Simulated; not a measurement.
# MoS₂: geometry relaxation (part 1 of 2)

System: MoS₂ (3 atoms in the cell).
Method: DFT LDA, scalar-relativistic, plane waves, PAW, spin-polarised.

The structure derives from an entry of the Crystallography Open Database. Figures and captions count atoms from 1; the log counts them from 0 in places.

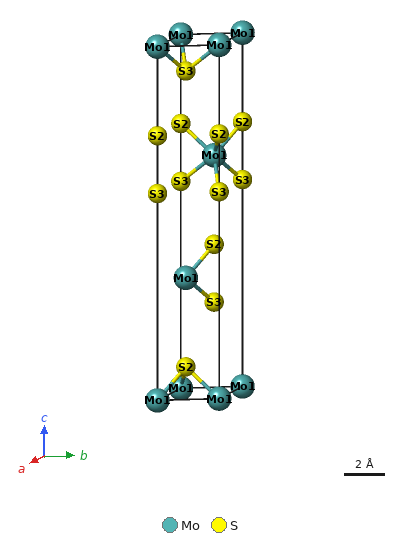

**Figure 1.** The structure as given in the input (ball-and-stick view of the cell 3 times as large as that of the calculation, set on its symmetry axes, seen slightly off an axis; atoms are numbered from 1 in the order of the input). Near neighbours in the crystal (not all of them lie inside the picture): Mo has 6 S at 2.36 Å; S has 3 Mo at 2.36 Å.

**Input**
```yaml
crystal:
  lattice:
    - [1.5814998946, 0.9130793898, 6.1233282105]
    - [-1.5814998946, 0.9130793898, 6.1233282105]
    - [0.0, -1.8261587797, 6.1233282105]
  atoms:
    - { symbol: Mo, position: [0.0, 0.0, 0.0], spin: 0.05 }
    - { symbol: S, position: [0.7484, 0.7484, 0.7484] }
    - { symbol: S, position: [0.5849, 0.5849, 0.5849] }
basis:
  ecutwfc: 420
  ecutrho_ratio: 4
kpoints:
  mp_grid: { grid: [12, 12, 12] }
hamiltonian:
  xc: lda
scf:
  occupations: { method: gaussian, width: 0.05 }
  lower_state_search: "off"
output:
  forces: true
  stress: true
  eigenvalues: true
  populations: true
magnetization:
  spin_polarized: true
relax:
  f_tol: 0.02
  max_steps: 40
  cell: { stress_tol: 0.2, fix: [volume] }
checkpoint:
  read: start.run
  write: ck
  compress: false
  write_wavefunctions: false
  write_every: 100000
```

Hardware: 4 threads of AMD EPYC (Zen 5), 32 GiB of memory available, shared host.

Run as:
```bash
dft run input.yaml --threads 4 --pin off --max-ram 9216MiB --backend cpu --events-out ev --progress --plain --runs-dir out
```

**Output**
```
Warning: checkpoint.read: spin seed differs: saved f585175c40f3…, current f586ef76afa8…; the loaded state replaces the seed-built initial guess (but the starting_ns of a DFT+U solve that opens without the state's occupation matrices), so the run may converge into the producing seed's basin, or, where the symmetry group that follows from this deck's starting moments and starting_ns does not hold the saved magnetisation, lose that magnetisation at its first build. Where atoms have moved since the state was saved, this difference can also decide whether moments are moved with them. A self-consistent run of this deck without the state starts from its starting moments and, under a DFT+U term, its starting_ns
basis.fft_grid_basis auto: the FFT boxes are laid along the combinations [[1, 0, -1], [0, 1, -1], [0, 0, 1]] of the cell's own vectors, 3.163, 3.163 and 6.390 Å long. The dense box has 24×24×45 points. Along the cell's own vectors, as sized, it would have 45×45×45, 3.52 times as many. Of the 6 symmetry operations that the crystal satisfies within crystal.symmetry.tolerance (time reversal apart; of a slab, those that keep its plane) the dense box along the cell's own vectors carries 6, and the one as laid loses 4 of those. basis.fft_grid_basis: typed keeps the cell's own vectors: state it where this run's energies or levels are differenced outside the engine with another run's, or held beside a run that keeps those vectors.
Engine: dft, x86_64-unknown-linux-gnu
Pseudopotentials: kind: paw
Pseudopotential: Mo, paw, valence charge 14, recommended cutoff 420 eV (normal), Mo.paw
Pseudopotential: S, paw, valence charge 6, recommended cutoff 420 eV (normal), S.paw
Functional definition: SPW92
  exchange = slater_x
  correlation = pw_c
Crystal: 3 atoms, lattice volume = 53.054 Å³
Basis set: ecut = 420 eV, 1011 PW (Γ), FFT grids on a1−a3, a2−a3, a3
Bands: 18, of which v1, the nominal top of the filled ones, is band 13 counted from 1 (12 counted from 0)
Symmetry: 6 space group operations
Space group: R3m (ITA 160), of the structure as read, at distance tolerance 3.8e-5 Å
Magnetic group: BNS 160.65 (UNI 1295), of the structure as read, at distance tolerance 3.8e-5 Å
k-points: 189 of 1728 (time reversal used)
Non-local potential: Mo, projectors of the file, l = 0: 3, l = 1: 2, l = 2: 2, l = 3: 1
Non-local potential: S, projectors of the file, l = 0: 2, l = 1: 2, l = 2: 2
PAW form: soft (Blöchl's): semilocal exchange-correlation on the pseudo side does not see the compensation charge
PAW frozen core: Mo, regenerated for the run's functional, and the local potential with it (the file was generated under x = pbe(κ = 0.804, μ = 0.2195149727645171), c = pbe(β = 0.06672455060314922))
PAW frozen core: S, regenerated for the run's functional, and the local potential with it (the file was generated under x = pbe(κ = 0.804, μ = 0.2195149727645171), c = pbe(β = 0.06672455060314922))
PAW one-centre angular grid: Mo, 590 points (default); XC on 64 Gauss nodes
PAW one-centre angular grid: S, 110 points (default); XC on 64 Gauss nodes
Initial density: read from a saved state, or passed on in memory by an earlier SCF of this step, an earlier step, the calling program or the single point that the run made first
Stability of the state it starts from, as read at its close in the collinear treatment: not read negative (Ritz values of 1 − χ₀K, real part plus size of imaginary part, from 0.82 to 0.86, by its mixing steps under the symmetry group of the SCF that read it); its run was given moments
Starting moments: Σ|m| = 0.05 μB on 1 of 3 sites; this step starts from the density that it was given
Initial wavefunctions: pseudopotential atomic-orbital guess
Functional: x = slater, c = lda
iter 1 solved again at ethr=3.70e-7 eV; its pass at ethr=3.10e-3 eV (dr2=9.61e-5 eV) is discarded
SCF iter   1: F=—  HF=-6584.837904 eV  |F-HF|=—  |Δ(HF+E_count)|=         —  Δρ=3.81e-7 (↑3.70e-7 ↓3.81e-7)  dr2=1.29e-9  dr2_m=3.61e-12  M=0.000 μB ∫|m|=0.000 μB  β_m=0.30  ethr=3.70e-7  ⟨swp⟩=3.0  Hψ=56260  notcnv=0
eigensolver tolerance schedule: the retry pair's looser diagonalisation over-reported the residual by 74436.11 of it (diagonalisation noise at an unbounded share of the residual, at the tolerance the schedule requests for it); recorded, not acted on — ethr = c·dr2/N_el stays at c = 1.0e-1
preconditioner: auto → none  [insulator: Δε(μ)=0.607 eV  Ē_g=9.187 eV  σ=0.050 eV  W_gap=1.00  n_scr=16 (ndim 8)  ℏωp=21.6 eV  f_vac=0.015  D(μ)=0.00/eV (n_scr^D=0)  ε∞_Penn≈6.5]
SCF iter   2: F=-6584.837904 eV  HF=-6584.837904 eV  |F-HF|=1.37e-9  |Δ(HF+E_count)|=   8.27e-8  Δρ=3.74e-7 (↑3.71e-7 ↓3.74e-7)  dr2=1.47e-9  dr2_m=2.03e-12  M=0.000 μB ∫|m|=0.000 μB  ethr=4.97e-12  ⟨swp⟩=6.6  Hψ=28694  notcnv=0
WARN: the starting moments were not kept: the SCF closed with an absolute magnetisation of 1.0e-6 μB, where they sum to 0.05 μB in size (1 site). That is at most 0.1 of that sum. Measured as dr2_m measures the in/out step, that magnetisation stands 1.1e-13 eV from none, at or under the dr2_threshold of 1.0e-7 eV: it is no larger than a step whose dr2_m would equal this threshold. The system may hold no moment; this SCF shows only that its start led to no more than that. This SCF took its magnetisation from a saved state (the deck's checkpoint.read, a session's seed or a resume), or from the single point or search that the run made first, and not from the starting moments. Where the run's atoms have moved since that state, how it is taken is a key of its own (checkpoint.density_extrapolation: follow_atoms, where typed, takes the whole of its magnetisation to them with its atoms, but for some exceptions; the density_extrapolation keyword of a session's seed is the same key). To be rid of a resumed run's state, run its deck in a fresh run directory. To be rid of the state of a single point that the run made first, give starting moments in the input or, where a deck that gives them still makes one, type scf.lower_state_search: off. To try another start, run it without that state.
SCF 1 converged in 2 iterations: F = -6584.837904 eV  dr2 = 1.47e-9
  greatest PAW one-centre occupation: 0.999 electrons in one spin orbital (limit 2), on the Mo atom at site 0 (counted from 0), in its partial waves of l = 0
relax step   1: F+E_penalty+E_count = -6584.83790396 eV  Δ(F+E_penalty+E_count) = +0.000e0 eV  max|allowed force component| = 8.240e-1 eV/Å  Δτ_max = 0.0000 Å  P = +1.418 GPa  Ω = 53.054 Å³  fix = [volume]  reactions: volume +1.418 GPa  (2 SCF iters, dr2 threshold 1.00e-7 eV, accepted)
Basis set: ecut = 420 eV, 1023 PW (Γ), FFT grids on a1−a3, a2−a3, a3
Initial density: handed on by an earlier stage of this run
Initial wavefunctions: those handed on with the density
iter 1 solved again at ethr=5.11e-5 eV; its pass at ethr=3.10e-3 eV (dr2=1.33e-2 eV) is discarded
SCF iter   1: F=—  HF=-6584.859762 eV  |F-HF|=—  |Δ(HF+E_count)|=         —  Δρ=2.01e-3 (↑1.99e-3 ↓2.01e-3)  dr2=1.38e-2  dr2_m=9.06e-7  M=0.000 μB ∫|m|=0.000 μB  β_m=0.30  ethr=5.11e-5  ⟨swp⟩=1.9  Hψ=45644  notcnv=0
preconditioner: auto → none  [insulator: Δε(μ)=1.029 eV  Ē_g=9.068 eV  σ=0.050 eV  W_gap=1.00  n_scr=10 (ndim 8)  ℏωp=21.6 eV  f_vac=0.016  D(μ)=0.00/eV (n_scr^D=0)  ε∞_Penn≈6.7]
SCF iter   2: F=—  HF=-6584.858037 eV  |F-HF|=—  |Δ(HF+E_count)|=   1.73e-3  Δρ=1.76e-3 (↑1.75e-3 ↓1.76e-3)  dr2=1.01e-2  dr2_m=4.97e-7  M=0.000 μB ∫|m|=0.000 μB  β_m=0.28  ethr=5.11e-5  ⟨swp⟩=2.0  Hψ=10670  notcnv=0
SCF iter   3: F=—  HF=-6584.856869 eV  |F-HF|=—  |Δ(HF+E_count)|=   1.17e-3  Δρ=1.01e-3 (↑1.01e-3 ↓1.01e-3)  dr2=2.47e-3  dr2_m=3.52e-7  M=0.000 μB ∫|m|=0.000 μB  β_m=0.30  ethr=3.88e-5  ⟨swp⟩=2.2  Hψ=7942  notcnv=0
SCF iter   4: F=—  HF=-6584.856444 eV  |F-HF|=—  |Δ(HF+E_count)|=   4.26e-4  Δρ=5.18e-4 (↑5.15e-4 ↓5.18e-4)  dr2=4.27e-4  dr2_m=1.31e-7  M=0.000 μB ∫|m|=0.000 μB  β_m=0.38  ethr=9.51e-6  ⟨swp⟩=1.0  Hψ=6830  notcnv=0
SCF iter   5: F=—  HF=-6584.856362 eV  |F-HF|=—  |Δ(HF+E_count)|=   8.22e-5  Δρ=1.59e-4 (↑1.58e-4 ↓1.59e-4)  dr2=3.41e-5  dr2_m=2.27e-8  M=0.000 μB ∫|m|=0.000 μB  β_m=0.42  ethr=1.64e-6  ⟨swp⟩=2.1  Hψ=9006  notcnv=0
SCF iter   6: F=—  HF=-6584.856361 eV  |F-HF|=—  |Δ(HF+E_count)|=   3.95e-7  Δρ=5.32e-5 (↑5.32e-5 ↓5.31e-5)  dr2=1.05e-5  dr2_m=4.21e-9  M=0.000 μB ∫|m|=0.000 μB  β_m=0.35  ethr=1.31e-7  ⟨swp⟩=2.3  Hψ=9195  notcnv=0
iter 7 did not close the SCF: its close was put off for a magnetic moment that had not settled (scf_convergence_deferred on its scf_iter line)
SCF iter   7: F=-6584.856360 eV  HF=-6584.856360 eV  |F-HF|=1.02e-7  |Δ(HF+E_count)|=   1.51e-6  Δρ=1.32e-5 (↑1.29e-5 ↓1.32e-5)  dr2=2.14e-7  dr2_m=1.03e-9  M=0.000 μB ∫|m|=0.000 μB  β_m=0.51  ethr=1.15e-9  ⟨swp⟩=4.3  Hψ=30965  notcnv=0
iter 8 did not close the SCF: its close was put off for a magnetic moment that had not settled (scf_convergence_deferred on its scf_iter line)
SCF iter   8: F=-6584.856360 eV  HF=-6584.856360 eV  |F-HF|=1.68e-8  |Δ(HF+E_count)|=   1.85e-8  Δρ=3.06e-6 (↑2.93e-6 ↓3.06e-6)  dr2=2.33e-8  dr2_m=1.43e-10  M=0.000 μB ∫|m|=0.000 μB  β_m=0.60  ethr=8.24e-10  ⟨swp⟩=2.2  Hψ=23530  notcnv=0
SCF iter   9: F=-6584.856360 eV  HF=-6584.856360 eV  |F-HF|=9.46e-11  |Δ(HF+E_count)|=   2.63e-9  Δρ=6.16e-7 (↑5.36e-7 ↓6.16e-7)  dr2=3.62e-10  dr2_m=1.85e-11  M=0.000 μB ∫|m|=0.000 μB  ethr=8.95e-11  ⟨swp⟩=1.3  Hψ=17800  notcnv=0
the starting moments were not kept: the SCF closed with an absolute magnetisation of 1.8e-6 μB, where they sum to 0.05 μB in size (1 site). That is at most 0.1 of that sum. Measured as dr2_m measures the in/out step, that magnetisation stands 8.3e-13 eV from none, at or under the dr2_threshold of 3.0e-7 eV: it is no larger than a step whose dr2_m would equal this threshold.
SCF 2 converged in 9 iterations: F = -6584.856360 eV  dr2 = 3.62e-10
relax step   2: F+E_penalty+E_count = -6584.85635987 eV  Δ(F+E_penalty+E_count) = -1.846e-2 eV  max|allowed force component| = 4.999e-1 eV/Å  Δτ_max = 0.0297 Å  P = -2.280 GPa  Ω = 53.054 Å³  energy of the carried Pulay correction = +2.068e-17 eV  fix = [volume]  reactions: volume -2.280 GPa  (9 SCF iters, dr2 threshold 3.00e-7 eV, accepted)
Basis set: ecut = 420 eV, 1017 PW (Γ), FFT grids on a1−a3, a2−a3, a3
iter 1 solved again at ethr=1.71e-5 eV; its pass at ethr=3.10e-3 eV (dr2=4.44e-3 eV) is discarded
```

Time and hardware: the LDA fixed-volume relaxation behind this (3 atoms in its input) took 12 s of wall time on 4 threads of AMD EPYC 9R45 (Zen 5). The machine was shared, and the program was a development build.
